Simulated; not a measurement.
# SiAsH5 (singlet): correlated methods under varied settings at a displaced geometry (v2)

What do other methods and options give for SiAsH5 (singlet) at this geometry, and how long do they take?

Program: an electronic-structure code, Gaussian basis. Level of theory: the settings change from run to run. These are calculated values, not measurements.

12 further runs of the same task are left out: 5 that didn't finish, 7 set aside as unsound or not needed. Runs told in other sessions of the task aren't counted.

## Step 1: The geometry

The geometry is a PBE0/def2-TZVP stationary point (not a proven minimum) with its atoms shifted at random (size 0.100 Å). No spin-orbit coupling is included. The filled d shell of As may be among the frozen orbitals whatever the setting's name suggests.

7 atoms, charge 0, spin multiplicity 1.

Atoms are counted from 1 here; the program's logs count them from 0.

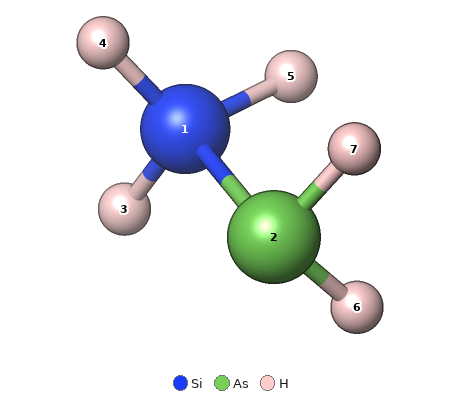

The geometry (silicon blue, arsenic green, hydrogen pink); atoms are numbered from 1 in the order of the file.

## Step 2: BCCD(T)/STO-3G

File in.yaml:

```yaml
crystal:
  periodic: [false, false, false]
  atoms:
    - {symbol: Si, position_ang: [0.088392, -0.002188, 1.665297]}
    - {symbol: As, position_ang: [-0.009432, 0.006186, -0.688665]}
    - {symbol: H, position_ang: [0.717100, -1.234818, 2.152879]}
    - {symbol: H, position_ang: [0.800207, 1.127073, 2.171093]}
    - {symbol: H, position_ang: [-1.398657, -0.100642, 2.137356]}
    - {symbol: H, position_ang: [-0.871223, -1.177914, -0.852100]}
    - {symbol: H, position_ang: [-1.009300, 0.987465, -0.822040]}
basis:
  gaussian: {orbitals: STO-3G}
magnetization: {spin_polarized: true, initial_magnetization: 0}
hamiltonian: {xc: {name: PBE}}
correlation: {method: bccd_t, electrons: outside_noble_gas}
scf: {lower_state_search: full}
output: {forces: true}
```

Command:

```
$ dft run in.yaml --threads 1 --pin off --events-out ev --progress --plain --max-ram 2393MiB
```

Output (excerpt; [...] marks lines left out):

```text
Functional definition: PBE
  name "PBE"
  cite "Perdew, Burke & Ernzerhof, Phys. Rev. Lett. 77, 3865 (1996) doi:10.1103/PhysRevLett.77.3865"
  parent pbe
[...]
340 factors; integrals over basis functions are off by at most 3.2e-5 eV
[...]
mean field -68005.19347348 eV, -2499.1447645747 hartree, gradient 2.9e-6 eV, S^2 0.000000; 0 other end points of the search recorded, 0 dependent functions left out
19 core orbitals not correlated: weight in the atoms' cores, before any rotation towards them, 0.981 or more for the frozen orbitals, at most 0.003 for the correlated occupied ones
reference -67967.90754855 eV, -2497.7745321067 hartree; 7, 7 occupied and 6, 6 virtual orbitals, 340 factors
second order -1.97876579 eV of doubles, -0.14729003 eV of singles
cycle   1  -2.69357842 eV  change   -5.8e-1 eV  update   6.4e-2
[...]
cycle   9  -3.00850758 eV  change   -2.4e-7 eV  update   1.3e-6
perturbative correction -0.01779756 eV, -0.0006540481 hartree
[...]
Total energy: -67970.93385368 eV, -2497.8857467690 hartree
Atom 0 at     0.088392    -0.002188     1.665297 Å, force    -2.748548    -1.504166     0.093242 eV/Å
Atom 1 at    -0.009432     0.006186    -0.688665 Å, force     2.895943    -1.050255     0.044769 eV/Å
Atom 2 at     0.717100    -1.234818     2.152879 Å, force    -0.018962     0.435164    -0.223479 eV/Å
Atom 3 at     0.800207     1.127073     2.171093 Å, force     0.092389     0.514170     0.266986 eV/Å
Atom 4 at    -1.398657    -0.100642     2.137356 Å, force     2.232238     0.480948    -0.322524 eV/Å
Atom 5 at    -0.871223    -1.177914    -0.852100 Å, force    -0.580024    -0.236867     0.169065 eV/Å
Atom 6 at    -1.009300     0.987465    -0.822040 Å, force    -1.873036     1.361006    -0.028059 eV/Å
Dipole moment:    -0.154472     0.025790     0.182171 e Å
```

It took 3.9 s on 1 thread of Arm Neoverse V1, shared host.

From the report: ⟨S²⟩ of the determinant 0.000 (pure singlet: 0.00); correlation -3.0263 eV; largest double amplitude 0.06.

## Step 3: CCSD on RHF/cc-pVDZ

in.yaml, as its differences from that of step 2:

```diff
@@ -11,7 +11,6 @@
 basis:
-  gaussian: {orbitals: STO-3G}
-magnetization: {spin_polarized: true, initial_magnetization: 0}
-hamiltonian: {xc: {name: PBE}}
-correlation: {method: bccd_t, electrons: outside_noble_gas}
-scf: {lower_state_search: full}
+  gaussian: {orbitals: cc-pVDZ}
+magnetization: {spin_polarized: false}
+correlation: {method: ccsd, electrons: outside_noble_gas}
+scf: {lower_state_search: off}
 output: {forces: true}
```

Same command.

Output (excerpt; [...] marks lines left out):

```text
Functional definition: HF
  name "HF"
  cite "Fock, Z. Phys. 61, 126 (1930) doi:10.1007/BF01340294"
  parent pbe
[...]
725 factors; integrals over basis functions are off by at most 1.1e-3 eV
[...]
mean field -68735.78744182 eV, -2525.9935976968 hartree, gradient 1.8e-6 eV, S^2 0.000000; 0 other end points of the search recorded, 0 dependent functions left out
19 core orbitals not correlated: weight in the atoms' cores, before any rotation towards them, 1.000 or more for the frozen orbitals, at most 0.000 for the correlated occupied ones
reference -68735.78744182 eV, -2525.9935976968 hartree; 7, 7 occupied and 44, 44 virtual orbitals, 725 factors
second order -5.99050949 eV of doubles, -0.00000000 eV of singles
cycle   1  -6.91596440 eV  change   -9.3e-1 eV  update   7.1e-2
[...]
cycle   9  -7.24667050 eV  change    3.6e-6 eV  update   5.4e-6
[...]
Total energy: -68743.03411232 eV, -2526.2599079256 hartree
Atom 0 at     0.088392    -0.002188     1.665297 Å, force    -2.343867    -1.132083     0.010576 eV/Å
Atom 1 at    -0.009432     0.006186    -0.688665 Å, force     3.250124    -1.038705    -0.451756 eV/Å
Atom 2 at     0.717100    -1.234818     2.152879 Å, force     0.355358    -0.358299     0.032355 eV/Å
Atom 3 at     0.800207     1.127073     2.171093 Å, force     0.502207     1.077444     0.426171 eV/Å
Atom 4 at    -1.398657    -0.100642     2.137356 Å, force     1.086173     0.333680    -0.000503 eV/Å
Atom 5 at    -0.871223    -1.177914    -0.852100 Å, force    -0.735755    -0.708655     0.095858 eV/Å
Atom 6 at    -1.009300     0.987465    -0.822040 Å, force    -2.114240     1.826619    -0.112701 eV/Å
Dipole moment:    -0.068599     0.041392     0.077427 e Å
Checks for a lower state left out: starts, cluster_reference, orbital_swaps, neighbouring_geometries, increment
```

Run time: 4.7 s. Hardware: 1 thread of Arm Neoverse V1, shared host.

From the report: correlation -7.2467 eV; T1 0.011; largest double amplitude 0.04.

## Step 4: BCCD(T) on RHF/cc-pVDZ

in.yaml, as its differences from that of step 3:

```diff
@@ -13,4 +13,5 @@
 magnetization: {spin_polarized: false}
-correlation: {method: ccsd, electrons: outside_noble_gas}
-scf: {lower_state_search: off}
+hamiltonian: {pseudopotentials: {relativity: scalar}}
+correlation: {method: bccd_t, electrons: outside_noble_gas}
+accuracy: high
 output: {forces: true}
```

Launched as before.

Output (excerpt; [...] marks lines left out):

```text
Functional definition: HF
  name "HF"
  cite "Fock, Z. Phys. 61, 126 (1930) doi:10.1007/BF01340294"
  parent pbe
[...]
1595 factors; integrals over basis functions are off by at most 4.5e-9 eV
[...]
mean field -69278.55681921 eV, -2545.9400044134 hartree, gradient 2.3e-8 eV, S^2 0.000000; 0 other end points of the search recorded, 0 dependent functions left out
19 core orbitals not correlated: weight in the atoms' cores, before any rotation towards them, 1.000 or more for the frozen orbitals, at most 0.000 for the correlated occupied ones
reference -69278.55681921 eV, -2545.9400044134 hartree; 7, 7 occupied and 44, 44 virtual orbitals, 1595 factors
second order -6.00018814 eV of doubles, -0.00000000 eV of singles
cycle   1  -6.93541655 eV  change   -9.4e-1 eV  update   7.1e-2
[...]
cycle  20  -7.24816588 eV  change  -2.1e-10 eV  update  6.4e-10
perturbative correction -0.18465301 eV, -0.0067858729 hartree
[...]
Total energy: -69285.98963809 eV, -2546.2131554694 hartree
Relativity: scalar
Atom 0 at     0.088392    -0.002188     1.665297 Å, force    -2.357707    -1.123808    -0.051846 eV/Å
Atom 1 at    -0.009432     0.006186    -0.688665 Å, force     3.205203    -1.020834    -0.449676 eV/Å
Atom 2 at     0.717100    -1.234818     2.152879 Å, force     0.357534    -0.364254     0.033082 eV/Å
Atom 3 at     0.800207     1.127073     2.171093 Å, force     0.506245     1.078897     0.424224 eV/Å
Atom 4 at    -1.398657    -0.100642     2.137356 Å, force     1.070386     0.329416     0.009164 eV/Å
Atom 5 at    -0.871223    -1.177914    -0.852100 Å, force    -0.716748    -0.646629     0.119971 eV/Å
Atom 6 at    -1.009300     0.987465    -0.822040 Å, force    -2.064913     1.747212    -0.084917 eV/Å
Dipole moment:    -0.062708     0.041450     0.069046 e Å
```

Wall time 20 s (1 thread of Arm Neoverse V1, shared host); peak memory 0.41 GiB.

From the report: correlation -7.4328 eV; largest double amplitude 0.03.

## Step 5: The runs in one table

Where basis and cores are those of an earlier RCCSDT(Q)/cc-pVDZ run (-68743.2480 eV), and the records show the same count of frozen orbitals and kind of state, the miss against it is given; a blank cell means that this couldn't be shown.

| level | correlated | functions | energy (eV) | from RCCSDT(Q) (meV) | time |
| --- | --- | --- | --- | --- | --- |
| BCCD(T)/STO-3G (on PBE orbitals) | outside noble gas | 32 | -67970.9339 |  | 3.9 s |
| CCSD on RHF/cc-pVDZ | outside noble gas | 70 | -68743.0341 | 213.8 | 4.7 s |
| BCCD(T) on RHF/cc-pVDZ (relativity set) | outside noble gas | 70 | -69285.9896 |  | 20 s |

## Step 6: Results

| quantity | value |
| --- | --- |
| runs | 3 |
| quickest | BCCD(T)/STO-3G (on PBE orbitals), 3.9 s |
| slowest | BCCD(T) on RHF/cc-pVDZ (relativity set), 20 s |

What this shows: Total energies in different bases, with other cores or another treatment of relativity can't be set against each other. «valence» and «outside noble gas» are the program's key words; the logs give how many orbitals each freezes, and for Ga to Kr the 3d shell needn't follow the word's plain sense. BCCD(T) on RHF/cc-pVDZ (relativity set) took 5 times as long as BCCD(T)/STO-3G (on PBE orbitals); the jobs differ in more than the method.
